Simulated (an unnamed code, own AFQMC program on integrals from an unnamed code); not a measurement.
# Si₂H₂ (singlet): quantum Monte Carlo beside coupled cluster at distance Si1–Si2 = 5.857 Å, cc-pVDZ

How near does AFQMC come to the top of the ladder for Si₂H₂ (singlet)?

Method: cc-pVDZ, frozen cores; program: unnamed code, Gaussian basis, and an in-house AFQMC program on its integrals; all values are calculated.

To be run: PBE (unrestricted); r2SCAN (unrestricted); PBE0 (unrestricted); B3LYP (unrestricted); wB97M-V (unrestricted); B2PLYP (unrestricted); CCSD(T) on RHF; Phaseless AFQMC, CISD trial on RHF; UHF; CCSD(T) on UHF; CCSDT(Q) on UHF; Phaseless AFQMC, CISD trial on UHF.

3 further runs of the same task are left out: 3 that didn't finish.

### 1 The geometry

The geometry derives from a PBE0/def2-TZVP stationary point (not a proven minimum). One bond is set to the value named and the two fragments are kept rigid.

4 atoms, charge 0, spin multiplicity 1.

Atoms are counted from 1 here; the program's logs count them from 0.

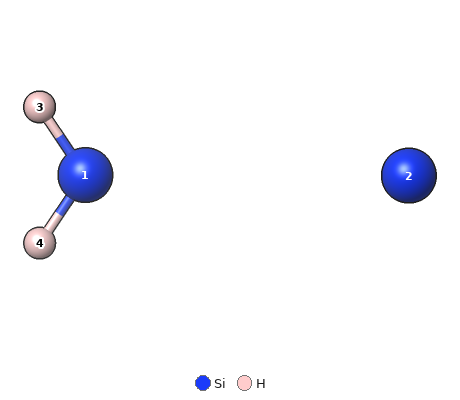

The structure; silicon blue, hydrogen pink; atoms are numbered from 1 in the order of the file.

### 2 PBE (unrestricted)

in.yaml

```yaml
crystal:
  periodic: [false, false, false]
  atoms:
    - {symbol: Si, position_ang: [0.000000, 0.000000, 1.050254]}
    - {symbol: Si, position_ang: [0.000000, 0.000000, -4.806746]}
    - {symbol: H, position_ang: [0.000000, 1.236053, 1.878246]}
    - {symbol: H, position_ang: [0.000000, -1.236053, 1.878246]}
basis:
  gaussian: {orbitals: cc-pVDZ}
magnetization: {spin_polarized: true, initial_magnetization: 0}
hamiltonian: {xc: {name: PBE}}
output: {orbitals: {seedname: orbitals}}
```

Launch:

```sh
$ dft run in.yaml --threads 1 --pin off --events-out ev --progress --plain --max-ram 1382MiB
```

What it wrote:

```text
Functional definition: PBE
  name "PBE"
  cite "Perdew, Burke & Ernzerhof, Phys. Rev. Lett. 77, 3865 (1996) doi:10.1103/PhysRevLett.77.3865"
  parent pbe
  parameter kappa = 0.804
  parameter beta = 0.06672455060314922
  exchange = pbe_x(kappa = kappa, mu = beta*pi^2/3)
  correlation = pbe_c(beta = beta)
456 factors; integrals over basis functions are off by at most 1.2e-3 eV
mean field evaluation 1: about -15746.5351 eV, gradient 2.4e1 eV
mean field evaluation 2: about -15426.4131 eV, gradient 8.1e1 eV
mean field evaluation 4: about -15636.9898 eV, gradient 6.1e1 eV
mean field evaluation 8: about -15771.8886 eV, gradient 5.1e-1 eV
mean field evaluation 16: about -15771.9684 eV, gradient 7.3e-5 eV
mean field evaluation 32: about -15772.9345 eV, gradient 4.2e-2 eV
mean field evaluation 64: about -15772.9760 eV, gradient 2.3e-6 eV
mean field evaluation 96: about -15772.7809 eV, gradient 7.4e-1 eV
mean field evaluation 128: about -15772.9020 eV, gradient 1.8e-1 eV
mean field evaluation 160: about -15771.9110 eV, gradient 3.3e-2 eV
mean field evaluation 192: about -15772.9039 eV, gradient 9.3e-2 eV
mean field evaluation 224: about -15772.9072 eV, gradient 2.4e-1 eV
mean field evaluation 256: about -15772.9057 eV, gradient 2.4e-1 eV
mean field evaluation 288: about -15772.6689 eV, gradient 4.5e0 eV
mean field evaluation 320: about -15770.4053 eV, gradient 1.0e1 eV
mean field evaluation 352: about -15772.9758 eV, gradient 4.8e-2 eV
mean field evaluation 384: about -15772.6382 eV, gradient 2.1e0 eV
mean field evaluation 416: about -15772.9554 eV, gradient 5.8e-2 eV
mean field -15772.97595680 eV, -579.6461751051 hartree, gradient 7.0e-6 eV, S^2 1.342537; 27 other end points of the search recorded, 0 dependent functions left out
reference -15772.97599487 eV, -579.6461765042 hartree; 15, 15 occupied and 31, 31 virtual orbitals, 456 factors
Total energy: -15772.97599487 eV, -579.6461765042 hartree
```

It took 20 s on 1 thread of Intel Xeon Platinum 8488C (Sapphire Rapids), shared host.

From the report: ⟨S²⟩ of the determinant 1.343 (pure singlet: 0.00). The determinant is far from a pure spin state, so its energy mixes those of several spin states (harmless only where they are near-degenerate, as at dissociation).

### 3 r2SCAN (unrestricted)

in.yaml: that of step 2 with these lines changed.

```diff
@@ -10,3 +10,2 @@
 magnetization: {spin_polarized: true, initial_magnetization: 0}
-hamiltonian: {xc: {name: PBE}}
-output: {orbitals: {seedname: orbitals}}
+hamiltonian: {xc: {name: r2SCAN}}
```

Launched as before.

What it wrote (excerpt; [...] marks lines left out):

```text
Functional definition: r2SCAN
  name "r2SCAN"
  cite "Furness, Kaplan, Ning, Perdew & Sun, J. Phys. Chem. Lett. 11, 8208 (2020) doi:10.1021/acs.jpclett.0c02405"
  cite "Furness, Kaplan, Ning, Perdew & Sun, J. Phys. Chem. Lett. 11, 9248 (2020) doi:10.1021/acs.jpclett.0c03077"
  parent r2scan
[...]
456 factors; integrals over basis functions are off by at most 1.2e-3 eV
[...]
mean field -15779.63126345 eV, -579.8907531136 hartree, gradient 3.7e-6 eV, S^2 1.546636; 30 other end points of the search recorded, 0 dependent functions left out
reference -15779.63127717 eV, -579.8907536176 hartree; 15, 15 occupied and 31, 31 virtual orbitals, 456 factors
Total energy: -15779.63127717 eV, -579.8907536176 hartree
```

It took 70 s on 1 thread of Intel Xeon Platinum 8488C (Sapphire Rapids), shared host.

From the report: ⟨S²⟩ of the determinant 1.547 (pure singlet: 0.00). The determinant is far from a pure spin state, so its energy mixes those of several spin states (harmless only where they are near-degenerate, as at dissociation).

### 4 PBE0 (unrestricted)

in.yaml: that of step 3 with these lines changed.

```diff
@@ -10,2 +10,3 @@
 magnetization: {spin_polarized: true, initial_magnetization: 0}
-hamiltonian: {xc: {name: r2SCAN}}
+hamiltonian: {xc: {name: PBE0}}
+output: {orbitals: {seedname: orbitals}}
```

Same command.

What it wrote (excerpt; [...] marks lines left out):

```text
Functional definition: PBE0
  name "PBE0"
  cite "Adamo & Barone, J. Chem. Phys. 110, 6158 (1999) doi:10.1063/1.478522"
  cite "Perdew, Burke & Ernzerhof, Phys. Rev. Lett. 77, 3865 (1996) doi:10.1103/PhysRevLett.77.3865"
  parent pbe
[...]
456 factors; integrals over basis functions are off by at most 1.2e-3 eV
[...]
mean field -15774.60367601 eV, -579.7059926830 hartree, gradient 9.6e-6 eV, S^2 1.395354; 22 other end points of the search recorded, 0 dependent functions left out
reference -15774.60370461 eV, -579.7059937341 hartree; 15, 15 occupied and 31, 31 virtual orbitals, 456 factors
Total energy: -15774.60370461 eV, -579.7059937341 hartree
```

Run time: 20 s. Hardware: 1 thread of Intel Xeon Platinum 8488C (Sapphire Rapids), shared host.

From the report: ⟨S²⟩ of the determinant 1.395 (pure singlet: 0.00). The determinant is far from a pure spin state, so its energy mixes those of several spin states (harmless only where they are near-degenerate, as at dissociation).

### 5 B3LYP (unrestricted)

in.yaml: that of step 4 with these lines changed.

```diff
@@ -10,3 +10,2 @@
 magnetization: {spin_polarized: true, initial_magnetization: 0}
-hamiltonian: {xc: {name: PBE0}}
-output: {orbitals: {seedname: orbitals}}
+hamiltonian: {xc: {name: B3LYP}}
```

The command is unchanged.

What it wrote (excerpt; [...] marks lines left out):

```text
Functional definition: B3LYP
  name "B3LYP"
  cite "Stephens, Devlin, Chabalowski & Frisch, J. Phys. Chem. 98, 11623 (1994) doi:10.1021/j100096a001"
  cite "Becke, Phys. Rev. A 38, 3098 (1988) doi:10.1103/PhysRevA.38.3098"
  cite "Lee, Yang & Parr, Phys. Rev. B 37, 785 (1988) doi:10.1103/PhysRevB.37.785"
  cite "Vosko, Wilk & Nusair, Can. J. Phys. 58, 1200 (1980) doi:10.1139/p80-159"
[...]
456 factors; integrals over basis functions are off by at most 1.2e-3 eV
[...]
mean field -15782.60753446 eV, -580.0001290559 hartree, gradient 6.7e-6 eV, S^2 1.228238; 24 other end points of the search recorded, 0 dependent functions left out
reference -15782.60779225 eV, -580.0001385293 hartree; 15, 15 occupied and 31, 31 virtual orbitals, 456 factors
Total energy: -15782.60779225 eV, -580.0001385293 hartree
```

Wall time 21 s (1 thread of Intel Xeon Platinum 8488C (Sapphire Rapids), shared host).

From the report: ⟨S²⟩ of the determinant 1.228 (pure singlet: 0.00). The determinant is far from a pure spin state, so its energy mixes those of several spin states (harmless only where they are near-degenerate, as at dissociation).

### 6 wB97M-V (unrestricted)

in.yaml: that of step 5 with these lines changed.

```diff
@@ -10,2 +10,3 @@
 magnetization: {spin_polarized: true, initial_magnetization: 0}
-hamiltonian: {xc: {name: B3LYP}}
+hamiltonian: {xc: {name: wB97M-V}}
+output: {orbitals: {seedname: orbitals}}
```

The command is unchanged.

What it wrote (excerpt; [...] marks lines left out):

```text
Functional definition: wB97M-V
  name "wB97M-V"
  cite "Mardirossian & Head-Gordon, J. Chem. Phys. 144, 214110 (2016) doi:10.1063/1.4952647"
  cite "Becke, J. Chem. Phys. 107, 8554 (1997) doi:10.1063/1.475007"
  cite "Vydrov & Van Voorhis, J. Chem. Phys. 133, 244103 (2010) doi:10.1063/1.3521275"
  # Of w^i u^j: cxij and so on, Table III.
[...]
  gx(w, u) = 1 - cx + cx01*u + cx10*w
  gss(w, u) = css00 + css04*u^4 + css10*w + css20*w^2 + css43*w^4*u^3
  gos(w, u) = cos00 + cos10*w + (cos20 + cos21*u)*w^2 + (cos60 + cos61*u)*w^6
[...]
      + integral(e_c_pw_mod_opposite_spin*gos(b97_w_opposite, b97_u_opposite)) + vv10(b, c)
456 factors; integrals over basis functions are off by at most 1.2e-3 eV
166 factors; integrals over basis functions are off by at most 1.6e-5 eV
[...]
mean field -15779.98878024 eV, -579.9038916133 hartree, gradient 5.2e-6 eV, S^2 1.002660; 11 other end points of the search recorded, 0 dependent functions left out
reference -15779.98882291 eV, -579.9038931812 hartree; 15, 15 occupied and 31, 31 virtual orbitals, 456 factors
Total energy: -15779.98882291 eV, -579.9038931812 hartree
```

Run time: 55 s. Hardware: 1 thread of Intel Xeon Platinum 8488C (Sapphire Rapids), shared host.

From the report: ⟨S²⟩ of the determinant 1.003 (pure singlet: 0.00). The determinant is far from a pure spin state, so its energy mixes those of several spin states (harmless only where they are near-degenerate, as at dissociation).

### 7 B2PLYP (unrestricted)

in.yaml: that of step 6 with these lines changed.

```diff
@@ -10,3 +10,3 @@
 magnetization: {spin_polarized: true, initial_magnetization: 0}
-hamiltonian: {xc: {name: wB97M-V}}
-output: {orbitals: {seedname: orbitals}}
+hamiltonian: {xc: {name: B2PLYP}}
+correlation: {electrons: outside_noble_gas}
```

The command is unchanged.

What it wrote (excerpt; [...] marks lines left out):

```text
Functional definition: B2PLYP
  name "B2PLYP"
  cite "Grimme, J. Chem. Phys. 124, 034108 (2006) doi:10.1063/1.2148954"
  cite "Becke, Phys. Rev. A 38, 3098 (1988) doi:10.1103/PhysRevA.38.3098"
  cite "Lee, Yang & Parr, Phys. Rev. B 37, 785 (1988) doi:10.1103/PhysRevB.37.785"
[...]
456 factors; integrals over basis functions are off by at most 1.2e-3 eV
[...]
mean field -15773.37371729 eV, -579.6607925338 hartree, gradient 1.4e-10 eV, S^2 1.402430; 14 other end points of the search recorded, 0 dependent functions left out
10 core orbitals not correlated: weight in the atoms' cores, before any rotation towards them, 1.000 or more for the frozen orbitals, at most 0.000 for the correlated occupied ones
reference -15773.37387964 eV, -579.6607985000 hartree; 5, 5 occupied and 31, 31 virtual orbitals, 456 factors
second order -4.16745287 eV of doubles, -0.00000000 eV of singles
Total energy: -15774.49909191 eV, -579.7021492883 hartree
```

Run time: 16 s. Hardware: 1 thread of Intel Xeon Platinum 8488C (Sapphire Rapids), shared host.

From the report: ⟨S²⟩ of the determinant 1.402 (pure singlet: 0.00). The determinant is far from a pure spin state, so its energy mixes those of several spin states (harmless only where they are near-degenerate, as at dissociation).

### 8 CCSD(T) on RHF

in.yaml: that of step 7 with these lines changed.

```diff
@@ -9,4 +9,3 @@
   gaussian: {orbitals: cc-pVDZ}
-magnetization: {spin_polarized: true, initial_magnetization: 0}
-hamiltonian: {xc: {name: B2PLYP}}
-correlation: {electrons: outside_noble_gas}
+magnetization: {spin_polarized: false}
+correlation: {method: ccsd_t, electrons: outside_noble_gas, hamiltonian_folder: ham}
```

The command is unchanged.

What it wrote (excerpt; [...] marks lines left out):

```text
Functional definition: HF
  name "HF"
  cite "Fock, Z. Phys. 61, 126 (1930) doi:10.1007/BF01340294"
  parent pbe
[...]
456 factors; integrals over basis functions are off by at most 1.2e-3 eV
[...]
mean field -15749.84984064 eV, -578.7963060118 hartree, gradient 8.4e-7 eV, S^2 0.000000; 13 other end points of the search recorded, 0 dependent functions left out; unrestricted orbitals would lower it
[...]
determinant -15749.84984064 eV, -578.7963060118 hartree, with singles and doubles -15755.31525691 eV, -578.9971563551 hartree
determinant -15749.84692182 eV, -578.7961987473 hartree, with singles and doubles -15755.31364499 eV, -578.9970971184 hartree
determinant -15749.78239365 eV, -578.7938273808 hartree, with singles and doubles -15755.27804235 eV, -578.9957887453 hartree
determinant -15749.84984064 eV, -578.7963060118 hartree, with singles and doubles -15755.33993624 eV, -578.9980633037 hartree
determinant -15749.84692182 eV, -578.7961987473 hartree, with singles and doubles -15755.33835759 eV, -578.9980052896 hartree
determinant -15749.78239365 eV, -578.7938273808 hartree, with singles and doubles -15755.30497089 eV, -578.9967783509 hartree
unrestricted determinant -15751.46732891 eV, -578.8557476095 hartree, S^2 1.6297
10 core orbitals not correlated: weight in the atoms' cores, before any rotation towards them, 1.000 or more for the frozen orbitals, at most 0.000 for the correlated occupied ones
reference -15749.84984064 eV, -578.7963060118 hartree; 5, 5 occupied and 31, 31 virtual orbitals, 456 factors
second order -3.87771787 eV of doubles, -0.00000000 eV of singles
cycle   1  -5.49010559 eV  change   -1.0e-5 eV  update   6.4e-6
[...]
cycle   4  -5.49013815 eV  change   -1.8e-6 eV  update   2.0e-6
perturbative correction -0.13782691 eV, -0.0050650455 hartree
Total energy: -15755.47780570 eV, -579.0031299130 hartree
```

It took 2.2 s on 1 thread of Intel Xeon Platinum 8488C (Sapphire Rapids), shared host.

From the report: correlation -5.6280 eV; T1 0.013; largest double amplitude 0.35.

This run also writes the integrals to the folder ham.

### 9 Phaseless AFQMC, CISD trial on RHF

It reads the integrals that the CCSD(T) run on this determinant wrote.

Launch:

```sh
$ afqmc ham --method phaseless --trial cisd --walkers 60 --populations 1 --least-time 40 --time-step 0.005 --steps-per-block 50 --equilibration-blocks 40 --max-blocks 300 --target-error 0.00076 --factor-cut 1e-05 --seed 7500 --release-times 0.24,0.51,0.99,1.62,2.4 --release-step 0.03 --release-every 4 --taylor-order 6
```

What it wrote:

```text
orbitals 36  electrons 5 5  factors 232 of 456
reference energy -578.79630601 Eh
CCSD correlation -0.20175931 Eh in 22 cycles, weight of the determinant in the CISD state 0.7083
energy of the start -578.998065 Eh
 block  time / (1/Eh)  mean weight  energy / Eh
     1     0.250  1.0005  -578.994098
     2     0.500  0.9998  -578.993647
     3     0.750  0.9986  -578.994340
     4     1.000  0.9984  -578.995624
     5     1.250  0.9976  -579.000905
     6     1.500  0.9987  -578.999854
     7     1.750  1.0010  -578.999545
     8     2.000  1.0007  -578.999292
     9     2.250  1.0005  -579.000417
    10     2.500  0.9996  -579.000192
    15     3.750  1.0016  -579.001271
    22     5.500  0.9993  -579.001396
    29     7.250  0.9999  -579.001736
    36     9.000  0.9992  -579.003774
    43    10.750  1.0006  -579.005761
    50    12.500  0.9977  -578.990300
    57    14.250  1.0016  -579.010877
    64    16.000  1.0014  -579.004555
    71    17.750  1.0001  -579.008580
    78    19.500  1.0020  -578.996414
    85    21.250  1.0005  -578.995953
    92    23.000  1.0007  -579.008193
    99    24.750  0.9992  -579.006786
   106    26.500  1.0004  -579.023917
   113    28.250  1.0014  -579.002900
   120    30.000  1.0014  -579.010981
   127    31.750  1.0004  -579.000964
   134    33.500  1.0015  -579.002310
   141    35.250  0.9990  -579.014544
   148    37.000  1.0010  -579.003566
   155    38.750  0.9987  -578.995391
   162    40.500  1.0002  -579.009325
   169    42.250  1.0000  -579.007729
   176    44.000  0.9997  -579.007831
   183    45.750  1.0004  -578.990043
   190    47.500  0.9980  -578.998933
   197    49.250  0.9997  -579.006256
   204    51.000  0.9980  -579.006597
   211    52.750  1.0024  -579.004826
   218    54.500  1.0006  -579.010231
   225    56.250  0.9986  -579.010150
   232    58.000  1.0000  -578.991778
   239    59.750  1.0010  -578.999495
   246    61.500  0.9983  -579.009544
   253    63.250  1.0037  -579.003223
   260    65.000  0.9997  -579.008232
   267    66.750  1.0005  -578.997419
   274    68.500  1.0006  -578.992196
blocks merged  error / Eh  count
     1  0.000457  240
     2  0.000563  120
     4  0.000651  60
     8  0.000748  30
    16  0.000923  15
released: time / (1/Eh)  energy / Eh  error  mean overlap
  0.24  -579.005034  0.001181  1.0043
  0.51  -579.005238  0.001066  0.9985
  0.99  -579.004878  0.002470  0.9852
  1.62  -579.003325  0.003145  0.9875
  2.40  -579.003814  0.002579  1.0212
energy -579.004049 +/- 0.000748 Eh
```

Energy -15755.5028 ± 0.0203 eV. Caveats: constraint bias not in the error. The error still grows with block length (0.0177 to 0.0251 eV), so the bar may be too small.

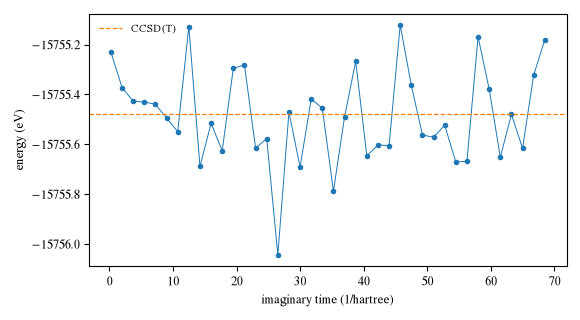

Block energies along the walk.

### 10 UHF

in.yaml: that of step 8 with these lines changed.

```diff
@@ -9,3 +9,4 @@
   gaussian: {orbitals: cc-pVDZ}
-magnetization: {spin_polarized: false}
-correlation: {method: ccsd_t, electrons: outside_noble_gas, hamiltonian_folder: ham}
+magnetization: {spin_polarized: true, initial_magnetization: 0}
+hamiltonian: {xc: hf}
+output: {orbitals: {seedname: orbitals}}
```

Launch:

```sh
$ dft run in.yaml --threads 1 --pin off --events-out ev --progress --plain --max-ram 1382MiB
```

What it wrote (excerpt; [...] marks lines left out):

```text
Functional definition: HF
  name "HF"
  cite "Fock, Z. Phys. 61, 126 (1930) doi:10.1007/BF01340294"
  parent pbe
[...]
456 factors; integrals over basis functions are off by at most 1.2e-3 eV
[...]
mean field -15751.61299160 eV, -578.8611006146 hartree, gradient 1.8e-6 eV, S^2 2.015164; 11 other end points of the search recorded, 0 dependent functions left out
reference -15751.61299160 eV, -578.8611006146 hartree; 15, 15 occupied and 31, 31 virtual orbitals, 456 factors
Total energy: -15751.61299160 eV, -578.8611006146 hartree
```

Run time: 2.4 s. Hardware: 1 thread of Intel Xeon Platinum 8488C (Sapphire Rapids), shared host.

From the report: ⟨S²⟩ of the determinant 2.015 (pure singlet: 0.00). The determinant is far from a pure spin state, so its energy mixes those of several spin states (harmless only where they are near-degenerate, as at dissociation).

### 11 CCSD(T) on UHF

in.yaml: that of step 10 with these lines changed.

```diff
@@ -10,3 +10,2 @@
 magnetization: {spin_polarized: true, initial_magnetization: 0}
-hamiltonian: {xc: hf}
-output: {orbitals: {seedname: orbitals}}
+correlation: {method: ccsd_t, electrons: outside_noble_gas, hamiltonian_folder: ham}
```

Launched as before.

What it wrote (excerpt; [...] marks lines left out):

```text
Functional definition: HF
  name "HF"
  cite "Fock, Z. Phys. 61, 126 (1930) doi:10.1007/BF01340294"
  parent pbe
[...]
456 factors; integrals over basis functions are off by at most 1.2e-3 eV
[...]
mean field -15751.61299160 eV, -578.8611006146 hartree, gradient 9.1e-10 eV, S^2 2.015164; 40 other end points of the search recorded, 0 dependent functions left out
determinant -15751.61299160 eV, -578.8611006146 hartree, with singles and doubles -15755.92529483 eV, -579.0195748352 hartree
determinant -15751.61161410 eV, -578.8610499923 hartree, with singles and doubles -15755.92404647 eV, -579.0195289588 hartree
determinant -15751.60431098 eV, -578.8607816077 hartree, with singles and doubles -15755.91797793 eV, -579.0193059441 hartree
determinant -15751.46732891 eV, -578.8557476095 hartree, with singles and doubles -15756.03287987 eV, -579.0235285126 hartree
[...]
determinant -15751.18201357 eV, -578.8452624641 hartree, with singles and doubles -15756.08981732 eV, -579.0256209253 hartree
determinant -15751.18055194 eV, -578.8452087502 hartree, with singles and doubles -15756.08870339 eV, -579.0255799889 hartree
10 core orbitals not correlated: weight in the atoms' cores, before any rotation towards them, 1.000 or more for the frozen orbitals, at most 0.000 for the correlated occupied ones
reference -15751.21470676 eV, -578.8464639167 hartree; 5, 5 occupied and 31, 31 virtual orbitals, 456 factors
second order -3.45486863 eV of doubles, -0.00000000 eV of singles
cycle   1  -4.89925360 eV  change   -5.0e-6 eV  update   2.9e-5
[...]
cycle   3  -4.89925725 eV  change   -6.8e-7 eV  update   4.9e-6
perturbative correction -0.17182893 eV, -0.0063145968 hartree
WARN: the results are in doubt because among natural orbitals the method converges to other amplitudes
Total energy: -15756.28579294 eV, -579.0328228965 hartree
In doubt: among natural orbitals the method converges to other amplitudes
```

It took 18 s on 1 thread of Intel Xeon Platinum 8488C (Sapphire Rapids), shared host.

From the report: ⟨S²⟩ of the determinant 1.031 (pure singlet: 0.00); correlation -5.0711 eV; T1 0.014; largest double amplitude 0.30. The determinant is far from a pure spin state, so its energy mixes those of several spin states (harmless only where they are near-degenerate, as at dissociation). The program marks this result as in doubt; its last lines say why.

This run also writes the integrals to the folder ham.

(Part 1 of 2 ends here.)
